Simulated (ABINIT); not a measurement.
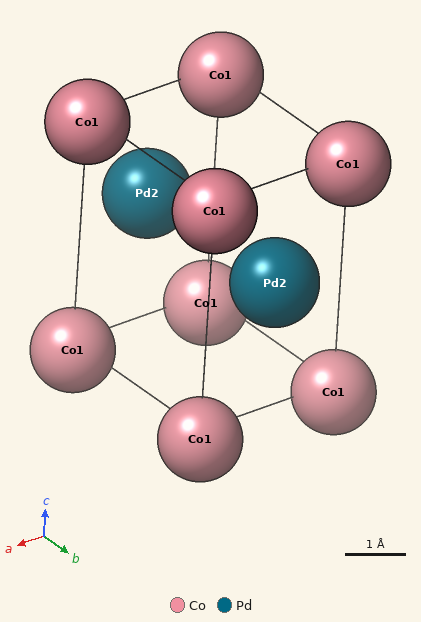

**Figure 1.** The structure (spheres-only view of the cell of the calculation, set on other vectors, seen at an oblique angle; atoms are numbered from 1 in the order of the input). An atom can appear more than once, as a periodic image.

**Run report: CoPd, hubbard response calculation (part 1 of 3)**

System: CoPd (P1, 2 atoms in the cell).
Method: Kohn-Sham DFT of a periodic cell, PBEsol, DFT+U, unnamed-code PAW PBE default generated set, frozen core, spin-polarised (ABINIT 10.8.3).

The structure derives from a Materials Project entry.

## The input
```
# Datasets
ndtset 2

# Pseudopotentials
pp_dirpath "./"
pseudos "Co.GGA_PBE-dft.xml, Pd.GGA_PBE-dft.xml"

# Structure
structure "poscar:POSCAR"
natom 2
chkprim 0
chksymtnons 0
tolsym 1.0e-6

# Plane-wave basis
ecut 14.0
pawecutdg 28.0
pawxcdev 0
pawovlp 30

# k points
kptopt 2
ngkpt 6 6 6
nshiftk 1
shiftk 0.0 0.0 0.0

# Exchange and correlation
ixc -116133

# Bands and occupations
nband 22
occopt 7
tsmear 0.00367493

# Spin
nsppol 2
spinat
     0.0000000000     0.0000000000     2.0000000000
     0.0000000000     0.0000000000     0.0000000000
nsym 1

# DFT+U
usepawu 1
lpawu 2 -1
upawu 0.0 0.0 eV
jpawu 0.0 0.0 eV
dmatpuopt 1

# SCF cycle
nstep 120
tolvrs 1.0e-9

# Output
prteig 0
prtebands 0
prtden 0
prtwf 0

# Linear response
irdwfk 1
macro_uj 1
pawujat 1
pawujv1 -0.1 eV
pawujv2 0.1 eV
```

## File POSCAR
```
CoPd
1.0
    1.3163266500      1.0044922800      4.2793341200
   -1.3315222800      0.8468394600      4.3126277900
   -0.1441291600     -1.5974475000      4.2500352800
Co Pd
1 1
Direct
    0.0574256300      0.0016974000      0.9341989900  Co
    0.4425743700      0.4983026000      0.5658010100  Pd
```

## File gs.abi
```
# Pseudopotentials
pp_dirpath "./"
pseudos "Co.GGA_PBE-dft.xml, Pd.GGA_PBE-dft.xml"

# Structure
structure "poscar:POSCAR"
natom 2
chkprim 0
chksymtnons 0
tolsym 1.0e-6

# Plane-wave basis
ecut 14.0
pawecutdg 28.0
pawxcdev 0
pawovlp 30

# k points
kptopt 2
ngkpt 6 6 6
nshiftk 1
shiftk 0.0 0.0 0.0

# Exchange and correlation
ixc -116133

# Bands and occupations
nband 22
occopt 7
tsmear 0.00367493

# Spin
nsppol 2
spinat
     0.0000000000     0.0000000000     2.0000000000
     0.0000000000     0.0000000000     0.0000000000
nsym 1

# DFT+U
usepawu 1
lpawu 2 -1
upawu 0.0 0.0 eV
jpawu 0.0 0.0 eV
dmatpuopt 1

# SCF cycle
nstep 120
tolvrs 1.0e-9

# Output
prteig 0
prtebands 0
prtden 0
```

Launched with:
```bash
abinit gs.abi > log 2>&1
ln -s gso_WFK runi_DS1_WFK
ln -s gso_WFK runi_DS2_WFK
abinit run.abi > log 2>&1
lruj runo_DS1_LRUJ.nc runo_DS2_LRUJ.nc > lruj.log 2>&1
```

## Output
```
.Version 10.8.3 of ABINIT
 DATASET    1 : space group P1 (#  1); Bravais aP (primitive triclinic)
================================================================================
 Values of the parameters that define the memory need for DATASET  1.
     intxc =       0    ionmov =       0      iscf =      17    lmnmax =      31
     lnmax =       9     mgfft =      30  mpssoang =       4    mqgrid =    3001
     natom =       2  nloc_mem =       2    nspden =       2   nspinor =       1
    nsppol =       2      nsym =       1    n1xccc =       1    ntypat =       2
    occopt =       7   xclevel =       2
       mpw =         489          nfft =       27000          nkpt =         112
 PAW method is used; the additional fine FFT grid is defined by:
   mgfftf=        45    nfftf =     91125
================================================================================
================================================================================

 DATASET    2 : space group P1 (#  1); Bravais aP (primitive triclinic)
================================================================================
 Values of the parameters that define the memory need for DATASET  2.
     intxc =       0    ionmov =       0      iscf =      17    lmnmax =      31
     lnmax =       9     mgfft =      30  mpssoang =       4    mqgrid =    3001
     natom =       2  nloc_mem =       2    nspden =       2   nspinor =       1
    nsppol =       2      nsym =       1    n1xccc =       1    ntypat =       2
    occopt =       7   xclevel =       2
       mpw =         489          nfft =       27000          nkpt =         112
 PAW method is used; the additional fine FFT grid is defined by:
   mgfftf=        45    nfftf =     91125
================================================================================
================================================================================

--------------------------------------------------------------------------------
------------- Echo of variables that govern the present computation ------------
--------------------------------------------------------------------------------
 -outvars: echo values of preprocessed input variables --------
            acell      1.0000000000E+00  1.0000000000E+00  1.0000000000E+00 Bohr
              amu      5.89332000E+01  1.06420000E+02
         atvshift1      -0.00367   -0.00367   -0.00367   -0.00367   -0.00367
                        -0.00367   -0.00367   -0.00367   -0.00367   -0.00367
                         0.00000    0.00000    0.00000    0.00000    0.00000
                         0.00000    0.00000    0.00000    0.00000    0.00000
         atvshift2       0.00367    0.00367    0.00367    0.00367    0.00367
                         0.00367    0.00367    0.00367    0.00367    0.00367
                         0.00000    0.00000    0.00000    0.00000    0.00000
                         0.00000    0.00000    0.00000    0.00000    0.00000
          chkprim           0
      chksymtnons           0
           diemix      4.50000000E-01
        dmatpuopt           1
             ecut      1.40000000E+01 Hartree
           irdwfk           1
                       outvar_i_n : Printing only first  50 k-points.
              ixc     -116133
           jdtset        1    2
                       outvar_i_n : Printing only first  50 k-points.
           kptopt           2
         kptrlatt        6    0    0      0    6    0      0    0    6
          kptrlen      3.00777923E+01
            lpawu           2      -1
         macro_uj        1
            natom           2
            nband          22
        natvshift        5
           ndtset           2
            ngfft          30      30      30
          ngfftdg          45      45      45
             nkpt         112
           nspden           2
           nsppol           2
            nstep         120
             nsym           1
           ntypat           2
                       prtocc : prtvol=0, do not print more k-points.
                       1.000000  1.000000  1.000000  1.000000  1.000000  1.000000
                       1.000000  1.000000  1.000000  1.000000  1.000000  1.000000
                       1.000000  1.000000  1.000000  1.000000  1.000000  1.000000
                       0.000000  0.000000  0.000000  0.000000
                       1.000000  1.000000  1.000000  1.000000  1.000000  1.000000
                       1.000000  1.000000  1.000000  1.000000  1.000000  1.000000
                       1.000000  1.000000  1.000000  1.000000  1.000000  1.000000
                       0.000000  0.000000  0.000000  0.000000
                       1.000000  1.000000  1.000000  1.000000  1.000000  1.000000
                       1.000000  1.000000  1.000000  1.000000  1.000000  1.000000
                       1.000000  1.000000  1.000000  1.000000  1.000000  1.000000
                       0.000000  0.000000  0.000000  0.000000
                       1.000000  1.000000  1.000000  1.000000  1.000000  1.000000
                       1.000000  1.000000  1.000000  1.000000  1.000000  1.000000
                       1.000000  1.000000  1.000000  1.000000  1.000000  1.000000
                       0.000000  0.000000  0.000000  0.000000
                       1.000000  1.000000  1.000000  1.000000  1.000000  1.000000
                       1.000000  1.000000  1.000000  1.000000  1.000000  1.000000
                       1.000000  1.000000  1.000000  1.000000  1.000000  1.000000
                       0.000000  0.000000  0.000000  0.000000
                       1.000000  1.000000  1.000000  1.000000  1.000000  1.000000
                       1.000000  1.000000  1.000000  1.000000  1.000000  1.000000
                       1.000000  1.000000  1.000000  1.000000  1.000000  1.000000
                       0.000000  0.000000  0.000000  0.000000
                       1.000000  1.000000  1.000000  1.000000  1.000000  1.000000
                       1.000000  1.000000  1.000000  1.000000  1.000000  1.000000
                       1.000000  1.000000  1.000000  1.000000  1.000000  1.000000
                       0.000000  0.000000  0.000000  0.000000
                       1.000000  1.000000  1.000000  1.000000  1.000000  1.000000
                       1.000000  1.000000  1.000000  1.000000  1.000000  1.000000
                       1.000000  1.000000  1.000000  1.000000  1.000000  1.000000
                       0.000000  0.000000  0.000000  0.000000
                       1.000000  1.000000  1.000000  1.000000  1.000000  1.000000
                       1.000000  1.000000  1.000000  1.000000  1.000000  1.000000
                       1.000000  1.000000  1.000000  1.000000  1.000000  1.000000
                       0.000000  0.000000  0.000000  0.000000
                       1.000000  1.000000  1.000000  1.000000  1.000000  1.000000
                       1.000000  1.000000  1.000000  1.000000  1.000000  1.000000
                       1.000000  1.000000  1.000000  1.000000  1.000000  1.000000
                       0.000000  0.000000  0.000000  0.000000
                       1.000000  1.000000  1.000000  1.000000  1.000000  1.000000
                       1.000000  1.000000  1.000000  1.000000  1.000000  1.000000
                       1.000000  1.000000  1.000000  1.000000  1.000000  1.000000
                       0.000000  0.000000  0.000000  0.000000
                       1.000000  1.000000  1.000000  1.000000  1.000000  1.000000
                       1.000000  1.000000  1.000000  1.000000  1.000000  1.000000
                       1.000000  1.000000  1.000000  1.000000  1.000000  1.000000
                       0.000000  0.000000  0.000000  0.000000
                       1.000000  1.000000  1.000000  1.000000  1.000000  1.000000
                       1.000000  1.000000  1.000000  1.000000  1.000000  1.000000
                       1.000000  1.000000  1.000000  1.000000  1.000000  1.000000
                       0.000000  0.000000  0.000000  0.000000
                       1.000000  1.000000  1.000000  1.000000  1.000000  1.000000
                       1.000000  1.000000  1.000000  1.000000  1.000000  1.000000
                       1.000000  1.000000  1.000000  1.000000  1.000000  1.000000
                       0.000000  0.000000  0.000000  0.000000
                       1.000000  1.000000  1.000000  1.000000  1.000000  1.000000
                       1.000000  1.000000  1.000000  1.000000  1.000000  1.000000
                       1.000000  1.000000  1.000000  1.000000  1.000000  1.000000
                       0.000000  0.000000  0.000000  0.000000
                       1.000000  1.000000  1.000000  1.000000  1.000000  1.000000
                       1.000000  1.000000  1.000000  1.000000  1.000000  1.000000
                       1.000000  1.000000  1.000000  1.000000  1.000000  1.000000
                       0.000000  0.000000  0.000000  0.000000
                       1.000000  1.000000  1.000000  1.000000  1.000000  1.000000
                       1.000000  1.000000  1.000000  1.000000  1.000000  1.000000
                       1.000000  1.000000  1.000000  1.000000  1.000000  1.000000
                       0.000000  0.000000  0.000000  0.000000
                       1.000000  1.000000  1.000000  1.000000  1.000000  1.000000
                       1.000000  1.000000  1.000000  1.000000  1.000000  1.000000
                       1.000000  1.000000  1.000000  1.000000  1.000000  1.000000
                       0.000000  0.000000  0.000000  0.000000
                       1.000000  1.000000  1.000000  1.000000  1.000000  1.000000
                       1.000000  1.000000  1.000000  1.000000  1.000000  1.000000
                       1.000000  1.000000  1.000000  1.000000  1.000000  1.000000
                       0.000000  0.000000  0.000000  0.000000
                       1.000000  1.000000  1.000000  1.000000  1.000000  1.000000
                       1.000000  1.000000  1.000000  1.000000  1.000000  1.000000
                       1.000000  1.000000  1.000000  1.000000  1.000000  1.000000
                       0.000000  0.000000  0.000000  0.000000
                       1.000000  1.000000  1.000000  1.000000  1.000000  1.000000
                       1.000000  1.000000  1.000000  1.000000  1.000000  1.000000
                       1.000000  1.000000  1.000000  1.000000  1.000000  1.000000
                       0.000000  0.000000  0.000000  0.000000
                       1.000000  1.000000  1.000000  1.000000  1.000000  1.000000
                       1.000000  1.000000  1.000000  1.000000  1.000000  1.000000
                       1.000000  1.000000  1.000000  1.000000  1.000000  1.000000
                       0.000000  0.000000  0.000000  0.000000
                       1.000000  1.000000  1.000000  1.000000  1.000000  1.000000
                       1.000000  1.000000  1.000000  1.000000  1.000000  1.000000
                       1.000000  1.000000  1.000000  1.000000  1.000000  1.000000
                       0.000000  0.000000  0.000000  0.000000
                       1.000000  1.000000  1.000000  1.000000  1.000000  1.000000
                       1.000000  1.000000  1.000000  1.000000  1.000000  1.000000
                       1.000000  1.000000  1.000000  1.000000  1.000000  1.000000
                       0.000000  0.000000  0.000000  0.000000
                       1.000000  1.000000  1.000000  1.000000  1.000000  1.000000
                       1.000000  1.000000  1.000000  1.000000  1.000000  1.000000
                       1.000000  1.000000  1.000000  1.000000  1.000000  1.000000
                       0.000000  0.000000  0.000000  0.000000
                       1.000000  1.000000  1.000000  1.000000  1.000000  1.000000
                       1.000000  1.000000  1.000000  1.000000  1.000000  1.000000
                       1.000000  1.000000  1.000000  1.000000  1.000000  1.000000
                       0.000000  0.000000  0.000000  0.000000
                       1.000000  1.000000  1.000000  1.000000  1.000000  1.000000
                       1.000000  1.000000  1.000000  1.000000  1.000000  1.000000
                       1.000000  1.000000  1.000000  1.000000  1.000000  1.000000
                       0.000000  0.000000  0.000000  0.000000
                       1.000000  1.000000  1.000000  1.000000  1.000000  1.000000
                       1.000000  1.000000  1.000000  1.000000  1.000000  1.000000
                       1.000000  1.000000  1.000000  1.000000  1.000000  1.000000
                       0.000000  0.000000  0.000000  0.000000
                       1.000000  1.000000  1.000000  1.000000  1.000000  1.000000
                       1.000000  1.000000  1.000000  1.000000  1.000000  1.000000
                       1.000000  1.000000  1.000000  1.000000  1.000000  1.000000
                       0.000000  0.000000  0.000000  0.000000
                       1.000000  1.000000  1.000000  1.000000  1.000000  1.000000
                       1.000000  1.000000  1.000000  1.000000  1.000000  1.000000
                       1.000000  1.000000  1.000000  1.000000  1.000000  1.000000
                       0.000000  0.000000  0.000000  0.000000
                       1.000000  1.000000  1.000000  1.000000  1.000000  1.000000
                       1.000000  1.000000  1.000000  1.000000  1.000000  1.000000
                       1.000000  1.000000  1.000000  1.000000  1.000000  1.000000
                       0.000000  0.000000  0.000000  0.000000
                       1.000000  1.000000  1.000000  1.000000  1.000000  1.000000
                       1.000000  1.000000  1.000000  1.000000  1.000000  1.000000
                       1.000000  1.000000  1.000000  1.000000  1.000000  1.000000
                       0.000000  0.000000  0.000000  0.000000
                       1.000000  1.000000  1.000000  1.000000  1.000000  1.000000
                       1.000000  1.000000  1.000000  1.000000  1.000000  1.000000
                       1.000000  1.000000  1.000000  1.000000  1.000000  1.000000
                       0.000000  0.000000  0.000000  0.000000
                       1.000000  1.000000  1.000000  1.000000  1.000000  1.000000
                       1.000000  1.000000  1.000000  1.000000  1.000000  1.000000
                       1.000000  1.000000  1.000000  1.000000  1.000000  1.000000
                       0.000000  0.000000  0.000000  0.000000
                       1.000000  1.000000  1.000000  1.000000  1.000000  1.000000
                       1.000000  1.000000  1.000000  1.000000  1.000000  1.000000
                       1.000000  1.000000  1.000000  1.000000  1.000000  1.000000
                       0.000000  0.000000  0.000000  0.000000
                       1.000000  1.000000  1.000000  1.000000  1.000000  1.000000
                       1.000000  1.000000  1.000000  1.000000  1.000000  1.000000
                       1.000000  1.000000  1.000000  1.000000  1.000000  1.000000
                       0.000000  0.000000  0.000000  0.000000
                       1.000000  1.000000  1.000000  1.000000  1.000000  1.000000
                       1.000000  1.000000  1.000000  1.000000  1.000000  1.000000
                       1.000000  1.000000  1.000000  1.000000  1.000000  1.000000
                       0.000000  0.000000  0.000000  0.000000
                       1.000000  1.000000  1.000000  1.000000  1.000000  1.000000
                       1.000000  1.000000  1.000000  1.000000  1.000000  1.000000
                       1.000000  1.000000  1.000000  1.000000  1.000000  1.000000
                       0.000000  0.000000  0.000000  0.000000
                       1.000000  1.000000  1.000000  1.000000  1.000000  1.000000
                       1.000000  1.000000  1.000000  1.000000  1.000000  1.000000
                       1.000000  1.000000  1.000000  1.000000  1.000000  1.000000
```

Run time: the ABINIT run behind this (2 atoms in its input) took 15 min of wall time on one thread of Arm Neoverse V2. The host was shared with other jobs.
